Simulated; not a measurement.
# BFH₄O₂Si: single points with varied inputs, part 2 of 2

Gaussian basis; the settings change from run to run. The steps go on from the part before.

## (9) PBE0/cc-pVTZ

The input, in.yaml:

```yaml
crystal:
  periodic: [false, false, false]
  atoms:
    - {symbol: B, position_ang: [-0.435216, 0.357492, -1.532794]}
    - {symbol: Si, position_ang: [0.120045, 0.111776, 0.377612]}
    - {symbol: O, position_ang: [0.892299, -1.295766, 0.706443]}
    - {symbol: O, position_ang: [-1.163533, 0.176745, 1.373675]}
    - {symbol: F, position_ang: [1.140920, 1.309218, 0.693136]}
    - {symbol: H, position_ang: [-1.501153, 0.798840, -1.838423]}
    - {symbol: H, position_ang: [0.319085, 0.073559, -2.416566]}
    - {symbol: H, position_ang: [1.774755, -1.419022, 0.353724]}
    - {symbol: H, position_ang: [-1.058703, -0.159042, 2.266092]}
basis:
  gaussian: {orbitals: cc-pVTZ}
hamiltonian: {xc: {name: PBE0}}
output: {forces: true}
```

On the command line:

```sh
dft run in.yaml --threads 2 --pin off --events-out ev --progress --plain --max-ram 4352MiB
```

What it wrote:

```text
Functional definition: PBE0
  name "PBE0"
  cite "Adamo & Barone, J. Chem. Phys. 110, 6158 (1999) doi:10.1063/1.478522"
  cite "Perdew, Burke & Ernzerhof, Phys. Rev. Lett. 77, 3865 (1996) doi:10.1103/PhysRevLett.77.3865"
  parent pbe
  parameter a = 0.25
  parameter kappa = 0.804
  parameter beta = 0.06672455060314922
  exchange = (1 - a)*pbe_x(kappa = kappa, mu = beta*pi^2/3) + a*exact_x
  correlation = pbe_c(beta = beta)
1216 factors; their error is unknown
mean field evaluation 1: about -15417.1961 eV, gradient 7.4e1 eV
mean field evaluation 2: about -15407.0919 eV, gradient 1.1e2 eV
mean field evaluation 4: about -15425.3779 eV, gradient 3.9e0 eV
mean field evaluation 8: about -15425.3966 eV, gradient 3.8e-2 eV
mean field evaluation 16: about -15425.4199 eV, gradient 5.4e-5 eV
mean field -15425.41987645 eV, -566.8737247343 hartree, gradient 5.4e-5 eV, S^2 0.000000; 0 other end points of the search recorded, 0 dependent functions left out
the calculation of the forces begins
reference -15425.41990682 eV, -566.8737258505 hartree; 24, 24 occupied and 186, 186 virtual orbitals, 1216 factors
Total energy: -15425.41990682 eV, -566.8737258505 hartree
Atom 0 at    -0.435216     0.357492    -1.532794 Å, force    -0.022477     0.002491    -0.059134 eV/Å
Atom 1 at     0.120045     0.111776     0.377612 Å, force    -0.079116    -0.039691    -0.215709 eV/Å
Atom 2 at     0.892299    -1.295766     0.706443 Å, force     0.180119    -0.212432     0.029701 eV/Å
Atom 3 at    -1.163533     0.176745     1.373675 Å, force    -0.199469    -0.013001     0.219183 eV/Å
Atom 4 at     1.140920     1.309218     0.693136 Å, force     0.187279     0.222007     0.063663 eV/Å
Atom 5 at    -1.501153     0.798840    -1.838423 Å, force     0.017345    -0.004494     0.001346 eV/Å
Atom 6 at     0.319085     0.073559    -2.416566 Å, force    -0.013092     0.007663     0.012962 eV/Å
Atom 7 at     1.774755    -1.419022     0.353724 Å, force    -0.073205     0.011811     0.023390 eV/Å
Atom 8 at    -1.058703    -0.159042     2.266092 Å, force     0.002615     0.025646    -0.075402 eV/Å
Dipole moment:     0.159666    -0.235834    -0.039994 e Å
```

Run time: 4.7 s. Hardware: 2 threads of Arm Neoverse V2, shared host; peak memory 0.47 GiB.

Largest force 0.297 eV/Å, dipole 1.38 D.

## (10) B3LYP/def2-TZVPP

This run has density fitting with cc-pVTZ-jkfit, D3(BJ) dispersion, high accuracy.

in.yaml: that of step 9 with these lines changed.

```diff
@@ -13,4 +13,4 @@
 basis:
-  gaussian: {orbitals: cc-pVTZ}
-hamiltonian: {xc: {name: PBE0}}
-output: {forces: true}
+  gaussian: {orbitals: def2-TZVPP, fitting: {mean_field: cc-pVTZ-jkfit}}
+hamiltonian: {xc: {name: B3LYP}, dispersion: d3bj}
+accuracy: high
```

The command is unchanged.

What it wrote:

```text
Functional definition: B3LYP
  name "B3LYP"
  cite "Stephens, Devlin, Chabalowski & Frisch, J. Phys. Chem. 98, 11623 (1994) doi:10.1021/j100096a001"
  cite "Becke, Phys. Rev. A 38, 3098 (1988) doi:10.1103/PhysRevA.38.3098"
  cite "Lee, Yang & Parr, Phys. Rev. B 37, 785 (1988) doi:10.1103/PhysRevB.37.785"
  cite "Vosko, Wilk & Nusair, Can. J. Phys. 58, 1200 (1980) doi:10.1139/p80-159"
  parameter a0 = 0.2
  parameter ax = 0.72
  parameter ac = 0.81
  exchange = (1 - a0 - ax)*slater_x + ax*b88_x + a0*exact_x
  correlation = (1 - ac)*vwn_rpa_c + ac*lyp_c
557 factors; integrals over basis functions are off by at most 9.9e-1 eV
mean field evaluation 1: about -15427.6882 eV, gradient 8.3e1 eV
mean field evaluation 2: about -15408.8271 eV, gradient 1.3e2 eV
mean field evaluation 4: about -15438.0811 eV, gradient 6.1e0 eV
mean field evaluation 8: about -15438.1323 eV, gradient 2.3e-1 eV
mean field evaluation 16: about -15438.1324 eV, gradient 1.0e-5 eV
mean field -15438.13238512 eV, -567.3409008112 hartree, gradient 6.2e-8 eV, S^2 0.000000; 0 other end points of the search recorded, 0 dependent functions left out
reference -15438.13242901 eV, -567.3409024243 hartree; 24, 24 occupied and 198, 198 virtual orbitals, 557 factors
Total energy: -15438.41112731 eV, -567.3511443979 hartree
```

It took 6 s on 2 threads of Arm Neoverse V2, shared host; peak memory 0.4 GiB.

## (11) The runs in one table

```
              level  charge  multiplicity               geometry  functions  energy (eV)   time
revPBE/x2c-TZVPPall       0             1  relaxed, point charge        222   -15455.615  2.6 s
     PBE/cc-pVTZ-DK       0             1                relaxed        210   -15446.542    3 s
 PBEsol/aug-pcseg-2       1             2                 shaken        326   -15375.065  7.5 s
 B3LYP5/aug-cc-pVTZ       0             1                 scaled        326   -15432.299   13 s
   B2GP-PLYP/6-31G*       0             3                 shaken         87   -15413.567    8 s
 B2PLYP/aug-cc-pVDZ      -1             2                relaxed        155   -15425.400   23 s
PBE0-DH/aug-pcseg-2       0             1                relaxed        326   -15425.401   54 s
       PBE0/cc-pVTZ       0             1                relaxed        210   -15425.420  4.7 s
   B3LYP/def2-TZVPP       0             1                relaxed        222   -15438.411    6 s
```

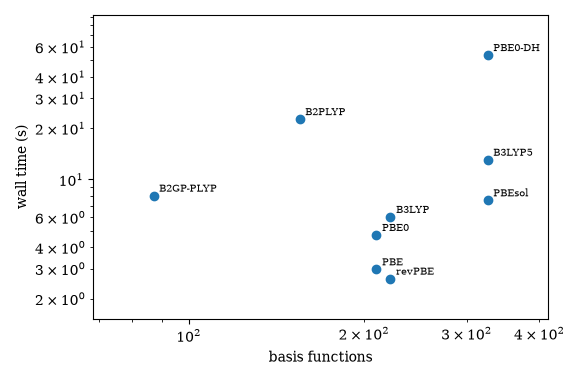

Wall time against the number of basis functions (shared host).

## (12) Results

This closing draws on all 2 parts.

```
                                         quantity                       value
                                             runs                           9
                                         quickest  revPBE/x2c-TZVPPall, 2.6 s
                                          slowest   PBE0-DH/aug-pcseg-2, 54 s
spread of total energies, same state and geometry                     21.1 eV
                  dipole, same state and geometry              1.36 to 1.38 D
```

In words: PBE0-DH/aug-pcseg-2 took 21 times as long as revPBE/x2c-TZVPPall. The jobs differ in tasks and options as well as level. Total energies at one charge and spin differ by 21 eV between levels, so only differences within one level mean anything. Some of these runs are scalar-relativistic and others not, which shifts the totals of all-electron atoms past neon by eV; core potentials, where a basis has them, take the core out of the total altogether. At the PBE0-D4/def2-TZVP geometry and in the same state, runs without warnings or point charges leave forces up to 0.97 eV/Å (PBE/cc-pVTZ-DK), against 3.3 eV/Å where the atoms were moved. At that geometry and state the dipole changes by 1 % between the lowest and highest value.
